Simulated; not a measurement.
# Ta12Si: single-point calculation

- system: Ta12Si (slab, 13 atoms in the cell)
- method: DFT, LDA, plane waves, PAW, PAW set soft_1, no spin polarisation

The structure derives from an entry of the Crystallography Open Database. Some settings of this run were made unusual or wrong on purpose. Figures and captions count atoms from 1; the log counts them from 0 in places.

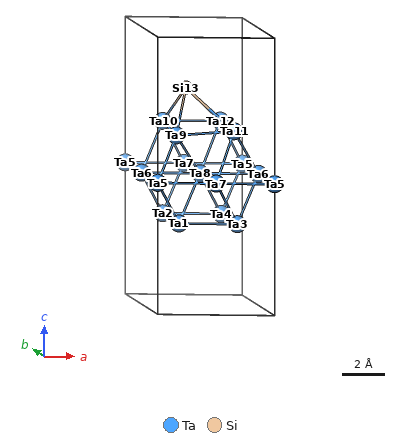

Fig. 1: The structure as given in the input (ball-and-stick view of the cell of the calculation, with the vacuum cut short, seen slightly off an axis; atoms are numbered from 1 in the order of the input). An atom can appear more than once, as a periodic image.

**The input**
```yaml
crystal:
  lattice:
    - [5.634101669, 0.0, 0.0]
    - [-1.8780338897, 5.3118819947, 0.0]
    - [0.0, 0.0, 19.9444203651]
  atoms:
    - { symbol: Ta, position: [0.25, 0.25, 0.2005573452] }
    - { symbol: Ta, position: [0.25, 0.75, 0.2005573452] }
    - { symbol: Ta, position: [0.75, 0.25, 0.2005573452] }
    - { symbol: Ta, position: [0.75, 0.75, 0.2005573452] }
    - { symbol: Ta, position: [0.0, 0.0, 0.3119800438] }
    - { symbol: Ta, position: [0.0, 0.5, 0.3119800438] }
    - { symbol: Ta, position: [0.5, 0.0, 0.3119800438] }
    - { symbol: Ta, position: [0.5, 0.5, 0.3119800438] }
    - { symbol: Ta, position: [0.2187500418, 0.2187500418, 0.4182236701] }
    - { symbol: Ta, position: [0.2424101607, 0.7200447301, 0.4286580221] }
    - { symbol: Ta, position: [0.7200447301, 0.2424101607, 0.4286580221] }
    - { symbol: Ta, position: [0.7404930447, 0.7404930447, 0.4300383884] }
    - { symbol: Si, position: [0.3333333333, 0.3333333333, 0.5304707336] }
basis:
  ecutwfc: "80 eV"
kpoints:
  mp_grid: { grid: [5, 5, 1] }
hamiltonian:
  xc: lda
  pseudopotentials: { kind: paw, paw: { folder: soft_1 } }
scf:
  occupations: { method: gaussian, width: 0.1 }
  max_iter: 50
output:
  forces: true
  eigenvalues: true
efield:
  axis: 3
  dipole_correction: true
  ramp_width: 0.04
```

Run on 4 threads of Arm Neoverse N1, 98 GiB of memory available, shared host.

Command:
```bash
dft run input.yaml --threads 4 --pin off --max-ram 12288MiB --backend cpu --events-out ev --progress --plain --runs-dir out
```

**Log**
```
Warning: basis.ecutwfc = 80 eV is below the records' recommended 420 eV, and the density's cutoff is lower with it unless basis.ecutrho_ratio is high enough to keep the records' density cutoff: compare with a run at a higher cutoff
Warning: [file] the record states the generating functional pbe (its physics header spells it `PBE`), which answers neither for hamiltonian.xc's functional nor for the lda family's — results may be inconsistent (PPs are generated against a specific XC)
Warning: [file] the record states the generating functional pbe (its physics header spells it `PBE`), which answers neither for hamiltonian.xc's functional nor for the lda family's — results may be inconsistent (PPs are generated against a specific XC)
Engine: dft, aarch64-unknown-linux-gnu
Pseudopotentials: kind: paw
Pseudopotential: Ta, paw, valence charge 13, recommended cutoff 420 eV (normal), [file]
Pseudopotential: Si, paw, valence charge 4, recommended cutoff 420 eV (normal), [file]
Functional definition: SPW92
  exchange = slater_x
  correlation = pw_c
Crystal: 13 atoms, lattice volume = 596.890 Å³
Basis set: ecut = 80 eV, 975 PW (Γ)
Bands: 96, of which v1, the nominal top of the filled ones, is band 80 counted from 1 (79 counted from 0)
Symmetry: 2 space group operations
Space group: Cm (ITA 8), of the structure as read, at distance tolerance 8.4e-5 Å
k-points: 9 of 25 (time reversal used)
Non-local potential: Ta, projectors of the file, l = 0: 3, l = 1: 2, l = 2: 2, l = 3: 1
Non-local potential: Si, projectors of the file, l = 0: 2, l = 1: 2, l = 2: 1
PAW form: soft (Blöchl's): semilocal exchange-correlation on the pseudo side does not see the compensation charge
PAW frozen core: Ta, regenerated for the run's functional, and the local potential with it (the file was generated under x = pbe(κ = 0.804, μ = 0.2195149727645171), c = pbe(β = 0.06672455060314922))
PAW frozen core: Si, regenerated for the run's functional, and the local potential with it (the file was generated under x = pbe(κ = 0.804, μ = 0.2195149727645171), c = pbe(β = 0.06672455060314922))
PAW one-centre angular grid: Ta, 590 points (default); XC on 64 Gauss nodes
PAW one-centre angular grid: Si, 110 points (default); XC on 64 Gauss nodes
Initial density: superposition of atomic densities (neutral atoms: chi_scale 0, normalization atom)
Initial wavefunctions: pseudopotential atomic-orbital guess
Functional: x = slater, c = lda
SCF iter   1: F=—  HF=-115842.463917 eV  |F-HF|=—  |Δ(HF+E_count)|=         —  Δρ=3.01e-1  dr2=4.91e2  ethr=3.10e-3  p=-0.002 e·Å  D=-6.44e-4 V/Å  ΔV_dip=0.01 eV  dr2_dipole=6.02e0  V_vac-E_F(+/−)=4.08/4.07 eV  ⟨swp⟩=9.7  Hψ=4254  notcnv=0
efield: sawtooth ramp at fractional position 0.8455 (placed from the atoms, in the widest stretch of the axis that holds none; the zero of the levels goes with the place), width 0.0400; the density the first Hamiltonian is built on has a dipole p = -0.002 e·Å; the dipole correction subtracts the counter field D = -6.44e-4 V/Å, which shifts the + side's vacuum level by +0.01 eV against the − side's; the planar-averaged density in the ramp window peaks in size at 4.3e-4 e/Å³
preconditioner: auto → LDOS  [metal: Δε(μ)=0.018 eV  Ē_g=5.056 eV  σ=0.100 eV  W_gap=0.10  n_scr=92 (ndim 8)  ℏωp=12.2 eV  f_vac=0.469  D(μ)=14.99/eV (n_scr^D=88)  β→1.0]
SCF iter   2: F=—  HF=-115498.726969 eV  |F-HF|=—  |Δ(HF+E_count)|=    3.44e2  Δρ=3.58e-2  dr2=1.76e1  ethr=3.10e-3  p=-0.224 e·Å  D=-6.78e-2 V/Å  ΔV_dip=1.35 eV  dr2_dipole=3.74e0  V_vac-E_F(+/−)=8.03/6.73 eV  ⟨swp⟩=4.9  Hψ=2560  notcnv=0  defer=66
SCF iter   3: F=—  HF=-115495.359711 eV  |F-HF|=—  |Δ(HF+E_count)|=    3.37e0  Δρ=1.01e-2  dr2=2.04e0  ethr=3.10e-3  p=-0.108 e·Å  D=-3.28e-2 V/Å  ΔV_dip=0.65 eV  dr2_dipole=4.22e-2  V_vac-E_F(+/−)=8.04/7.45 eV  ⟨swp⟩=3.8  Hψ=1788  notcnv=0  defer=61
SCF iter   4: F=—  HF=-115495.093416 eV  |F-HF|=—  |Δ(HF+E_count)|=   2.66e-1  Δρ=3.80e-3  dr2=2.60e-1  ethr=1.27e-3  p=-0.101 e·Å  D=-3.05e-2 V/Å  ΔV_dip=0.61 eV  dr2_dipole=4.60e-3  V_vac-E_F(+/−)=7.98/7.42 eV  ⟨swp⟩=3.8  Hψ=1960  notcnv=0  defer=61
SCF iter   5: F=—  HF=-115495.056065 eV  |F-HF|=—  |Δ(HF+E_count)|=   3.74e-2  Δρ=1.11e-3  dr2=2.78e-2  ethr=1.62e-4  p=-0.091 e·Å  D=-2.77e-2 V/Å  ΔV_dip=0.55 eV  dr2_dipole=5.06e-3  V_vac-E_F(+/−)=7.98/7.48 eV  ⟨swp⟩=2.3  Hψ=1289  notcnv=0  defer=61
SCF iter   6: F=—  HF=-115495.054226 eV  |F-HF|=—  |Δ(HF+E_count)|=   1.84e-3  Δρ=3.85e-4  dr2=6.13e-3  ethr=1.74e-5  p=-0.089 e·Å  D=-2.71e-2 V/Å  ΔV_dip=0.54 eV  dr2_dipole=1.61e-3  V_vac-E_F(+/−)=7.99/7.49 eV  ⟨swp⟩=2.4  Hψ=1313  notcnv=0  defer=61
SCF iter   7: F=—  HF=-115495.054276 eV  |F-HF|=—  |Δ(HF+E_count)|=   5.01e-5  Δρ=1.81e-4  dr2=7.51e-4  ethr=3.83e-6  p=-0.090 e·Å  D=-2.74e-2 V/Å  ΔV_dip=0.55 eV  dr2_dipole=1.37e-4  V_vac-E_F(+/−)=7.99/7.49 eV  ⟨swp⟩=1.9  Hψ=977  notcnv=0  defer=61
SCF iter   8: F=—  HF=-115495.054226 eV  |F-HF|=—  |Δ(HF+E_count)|=   4.96e-5  Δρ=3.85e-5  dr2=2.59e-5  ethr=4.69e-7  p=-0.091 e·Å  D=-2.75e-2 V/Å  ΔV_dip=0.55 eV  dr2_dipole=3.51e-6  V_vac-E_F(+/−)=7.99/7.49 eV  ⟨swp⟩=2.4  Hψ=1214  notcnv=0  defer=61
SCF iter   9: F=—  HF=-115495.054218 eV  |F-HF|=—  |Δ(HF+E_count)|=   8.14e-6  Δρ=1.78e-5  dr2=6.73e-6  ethr=1.62e-8  p=-0.091 e·Å  D=-2.76e-2 V/Å  ΔV_dip=0.55 eV  dr2_dipole=1.22e-6  V_vac-E_F(+/−)=7.99/7.49 eV  ⟨swp⟩=2.6  Hψ=1423  notcnv=0  defer=61
SCF iter  10: F=—  HF=-115495.054218 eV  |F-HF|=—  |Δ(HF+E_count)|=   7.82e-8  Δρ=7.55e-6  dr2=9.78e-7  ethr=4.21e-9  p=-0.091 e·Å  D=-2.76e-2 V/Å  ΔV_dip=0.55 eV  dr2_dipole=5.88e-9  V_vac-E_F(+/−)=7.99/7.49 eV  ⟨swp⟩=2.0  Hψ=1082  notcnv=0  defer=61
SCF iter  11: F=-115495.054218 eV  HF=-115495.054218 eV  |F-HF|=6.43e-8  |Δ(HF+E_count)|=   1.60e-7  Δρ=1.74e-6  dr2=5.40e-8  ethr=6.25e-11  p=-0.091 e·Å  D=-2.77e-2 V/Å  ΔV_dip=0.55 eV  dr2_dipole=2.93e-8  V_vac-E_F(+/−)=8.00/7.49 eV  ⟨swp⟩=15.4  Hψ=5613  notcnv=0
WARN: efield: at this solve's end the planar-averaged density reaches 1.08e-3 e/Å³ inside the ramp window [0.7954, 0.9357] (bound 1e-5 e/Å³); the window's nearer edge stands 5.28 Å from this solve's nearest atom along the axis. Its work functions, free energy, forces, stress, dipole, levels and responses can be off, and this figure does not tell by how much. The cell may have no vacuum along `efield.axis`. A short vacuum, a low `basis.ecutwfc` or `basis.ecutrho_ratio` and negative occupations (`scf.occupations.method`) can put density there. See the manual's quickstart, § The vacuum guard
SCF 1 converged in 11 iterations: F = -115495.054218 eV  dr2 = 5.40e-8
  greatest PAW one-centre occupation: 1.393 electrons in one spin orbital (limit 2), on the Ta atom at site 7 (counted from 0), in its partial waves of l = 1
```

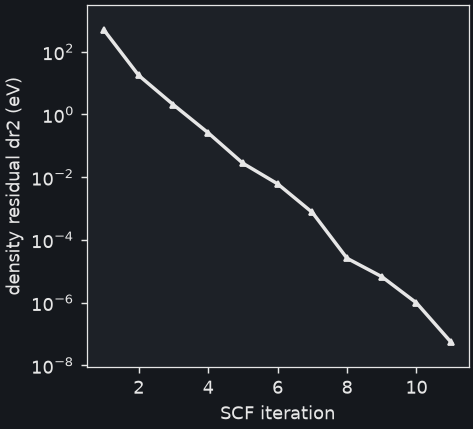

Fig. 2: Convergence of the self-consistent field: density residual dr2 against the SCF iteration. The residual falls at every step.

```
SCF converged after 11 iterations
Free energy (F): -115495.054218 eV
Harris-Foulkes:  -115495.054218 eV  (|F-HF|=6.43e-8)
Internal energy: -115494.984366 eV  (E = F + TS)
E sigma→0 (E₀):  -115495.019292 eV
Entropy (-TS):   -0.069852 eV (-5.373 meV/atom)
Fermi energy:    4.321392 eV
Dipole field:    D = -0.027809 V/Å  (p = -0.091731 e·Å, saw-weighted, corrected)
Work function:   Φ+ = 7.9965 eV (in doubt: plateau slope 3.0e-1 eV/Å)   Φ− = 7.4904 eV (in doubt: plateau slope 2.9e-1 eV/Å)
Levels:          The Fermi level and band energies are counted from a zero that moves with the ramp; work functions are not
Vacuum region:   at the solve's end the planar-averaged density reaches 1.08e-3 e/Å³ inside the ramp window [0.7954, 0.9357] (bound 1e-5 e/Å³)
--- Per-component energies (eV) ---
  E_band       = -4188.452682
  E_kinetic    = 4094.586629
  E_local      = -113930.244410  (includes V_loc(G=0)·N_el)
  E_nonlocal   = -325.850961
  E_hartree    = 54658.738349
  E_xc         = -3624.338313
  E_vxc        = -2624.063274  (∫ρ·V_xc dr)
  E_paw        = -96649.514717  (= ΣΔE_a)
  E_vpaw       = -716.241241  (= ΣTr[D̂ρ^β])
  E_aug_tail   = 0.016409  (compensation charges beyond the density's cutoff)
  E_efield     = 0.001275  (sawtooth field / dipole correction)
  E_vefield    = -4.177107  (∫n·V_field dr)
  E_ewald      = 40278.429077
  E_core_change = 3.192296  (= ΣΔE_core)
  E_smearing   = -0.069852  (= −TS)
  E_closure    = -0.000000  (closes the sum)
  Σ components = -115495.054218   (vs F -115495.054218, Δ=0.00e0)
--- Forces (eV/Å), atoms counted from 1 ---
  atom   1  Ta     0.00289364     0.00409223    -1.06249896
  atom   2  Ta    -0.04028221    -0.04016479    -0.92285776
  atom   3  Ta    -0.02444033    -0.05136670    -0.92285776
  atom   4  Ta    -0.05342490    -0.07555422    -1.17645387
  atom   5  Ta     1.55690059     2.20178993     2.05850690
  atom   6  Ta     0.23844299     0.92205671    -1.59589920
  atom   7  Ta     0.78984241     0.53215844    -1.59589920
  atom   8  Ta    -0.01573022    -0.02224589    -1.50240369
  atom   9  Ta    -0.82023444    -1.15998666    -1.68563760
  atom  10  Ta     0.96293743    -1.42516735     2.23329008
  atom  11  Ta    -1.66463981     0.43281033     2.23329008
  atom  12  Ta    -1.25153962    -1.76994431     3.00076091
  atom  13  Si     0.40237391     0.56904264    -0.33930521
  max |Σ_I F_I| component: 1.28e0 eV/Å
--- Band table (eV; the first three rows and the last of 9) ---
  k-point 0: bands = ["-84.8760", "-84.2060", "-84.1732", "-84.1344", "-84.1223", "-84.0157", "-83.9237", "-83.8848", "-83.8648", "-83.7271", "-83.2988", "-82.3110", "-37.5886", "-36.7383", "-34.3994", "-34.1731", "-34.1331", "-34.1241", "-33.9982", "-33.8650", "-33.7936", "-33.6839", "-33.5938", "-33.5344", "-33.3300", "-32.7126", "-32.4840", "-32.1837", "-32.1113", "-32.0395", "-31.8122", "-31.7769", "-31.4516", "-31.3071", "-30.2179", "-29.9779", "-29.8541", "-29.8290", "-29.5901", "-29.0836", "-28.9407", "-28.6091", "-28.4250", "-28.3736", "-28.0066", "-27.9006", "-25.5505", "-24.6138", "-4.4938", "-3.1071", "-2.7003", "-2.3582", "-1.9572", "-1.8211", "-1.7450", "-1.6809", "-1.6083", "-1.1916", "-1.1483", "-0.6966", "0.2713", "0.3693", "1.3910", "1.4451", "1.8352", "1.8622", "1.9679", "2.1075", "2.1191", "2.5651", "2.6170", "3.3904", "3.6052", "3.7984", "3.9427", "4.5380", "4.6130", "4.8641", "4.8664", "5.2697", "5.5807", "5.9152", "5.9456", "5.9545", "6.3820", "6.5770", "6.5988", "6.6686", "6.8956", "6.9417", "7.2240", "7.2277", "7.3241", "7.4158", "7.4859", "7.5066"]
  k-point 1: bands = ["-84.6649", "-84.2842", "-83.9822", "-83.9200", "-83.8746", "-83.7941", "-83.7116", "-83.6051", "-83.5850", "-83.4625", "-83.0800", "-82.6878", "-36.4113", "-36.1139", "-35.1097", "-34.5120", "-34.0714", "-33.9094", "-33.6788", "-33.6118", "-33.5584", "-33.3697", "-33.0869", "-32.7342", "-32.6008", "-32.4134", "-32.2162", "-32.0108", "-31.8346", "-31.4340", "-31.1929", "-30.9091", "-30.4807", "-30.2993", "-30.0932", "-29.7353", "-28.9220", "-28.7161", "-28.5252", "-28.1290", "-28.0410", "-27.8157", "-27.7436", "-27.7058", "-27.6020", "-27.3273", "-26.8654", "-25.4298", "-4.1721", "-2.8383", "-1.8204", "-1.6198", "-1.5070", "-1.4503", "-1.2839", "-1.2451", "-1.0777", "-0.9515", "-0.6829", "-0.2134", "0.4340", "1.0717", "1.7969", "1.9543", "2.2683", "2.3420", "2.4413", "2.5256", "2.5891", "2.6648", "2.8702", "3.3089", "3.5207", "3.7843", "3.9426", "4.1006", "4.3539", "4.5531", "4.8575", "5.0231", "5.1077", "5.5289", "5.6406", "5.8537", "6.1821", "6.3530", "6.5154", "6.6550", "6.7996", "7.0159", "7.1285", "7.2003", "7.3504", "7.4663", "7.5231", "7.6085"]
  k-point 2: bands = ["-84.3842", "-84.2677", "-84.1137", "-83.9698", "-83.9031", "-83.8549", "-83.8152", "-83.7659", "-83.6937", "-83.6004", "-83.3868", "-83.1272", "-35.2299", "-35.1559", "-34.4836", "-34.2052", "-34.0273", "-33.8848", "-33.7256", "-33.6202", "-33.5772", "-33.4426", "-33.4048", "-33.2977", "-32.9455", "-32.6976", "-32.5756", "-32.2964", "-32.2611", "-31.9329", "-31.5992", "-31.4393", "-31.1449", "-30.9364", "-30.4419", "-30.1535", "-30.0884", "-29.5949", "-29.4326", "-28.8714", "-28.6222", "-28.3065", "-28.2784", "-28.1534", "-28.0050", "-27.9343", "-27.3635", "-26.6381", "-3.3885", "-2.4749", "-1.7290", "-1.0045", "-0.7141", "-0.5472", "-0.4367", "-0.3302", "-0.2198", "-0.1428", "-0.0599", "0.4231", "1.3554", "1.4653", "1.6299", "1.8064", "1.9716", "2.0823", "2.2495", "2.4653", "2.6161", "2.7612", "2.9275", "3.1386", "3.3288", "3.3941", "3.5475", "3.6019", "3.7566", "3.7885", "3.9040", "4.0520", "4.2010", "4.4494", "4.6545", "4.7671", "4.9868", "5.1622", "5.2805", "5.3968", "5.7055", "5.8511", "6.1583", "6.3202", "6.7131", "6.7746", "7.0028", "7.1708"]
  k-point 8: bands = ["-84.4087", "-84.3575", "-84.2458", "-84.1894", "-84.0844", "-84.0007", "-83.9425", "-83.8359", "-83.8070", "-83.7363", "-83.5733", "-83.2882", "-35.3682", "-34.6071", "-33.9497", "-33.6268", "-33.5269", "-33.3513", "-33.3119", "-33.2374", "-33.1364", "-32.9865", "-32.8371", "-32.7459", "-32.6566", "-32.4734", "-32.4203", "-32.4023", "-32.3285", "-32.1915", "-32.0958", "-31.9628", "-31.8820", "-31.8563", "-31.6684", "-31.4778", "-31.2886", "-31.0883", "-30.6676", "-30.4432", "-30.3341", "-29.5881", "-29.3360", "-29.2720", "-28.9463", "-28.9281", "-28.6256", "-27.6441", "-3.1407", "-2.1904", "-1.1996", "-0.8592", "-0.6109", "-0.4332", "-0.1754", "-0.1316", "0.1733", "0.2793", "0.5319", "0.5836", "1.4373", "1.6656", "1.8592", "1.9578", "2.0373", "2.1463", "2.1844", "2.4173", "2.4369", "2.9557", "3.1351", "3.2600", "3.3788", "3.4767", "3.6551", "3.7563", "3.8252", "3.8946", "3.9502", "4.1045", "4.1720", "4.3023", "4.3308", "4.5558", "4.7835", "5.0252", "5.0745", "5.2205", "5.3290", "5.4223", "5.4704", "5.6232", "5.7547", "5.8174", "5.9176", "5.9794"]
```

**What the run reported**

```csv
quantity,value
outcome,converged
electrons treated,160
free energy,−115495.0542 eV
Fermi energy,4.321 eV
gap on the k-point mesh,none (metallic)
largest force (length of the vector),3.702 eV/Å
wall time,4.5 s (CPU time 16 s)
peak memory,0.37 GiB
```

A setting was made wrong on purpose: a cutoff far too low (`basis.ecutwfc`). The plane-wave basis is far from complete, so energies, forces and above all the stress are wrong. The program still converged, but the numbers can't be taken as results for the intended system. Notes on the run: the cutoff is below the recommended one; the PAW datasets were made with another functional; the density in the vacuum is higher than it should be, so vacuum levels may be off.
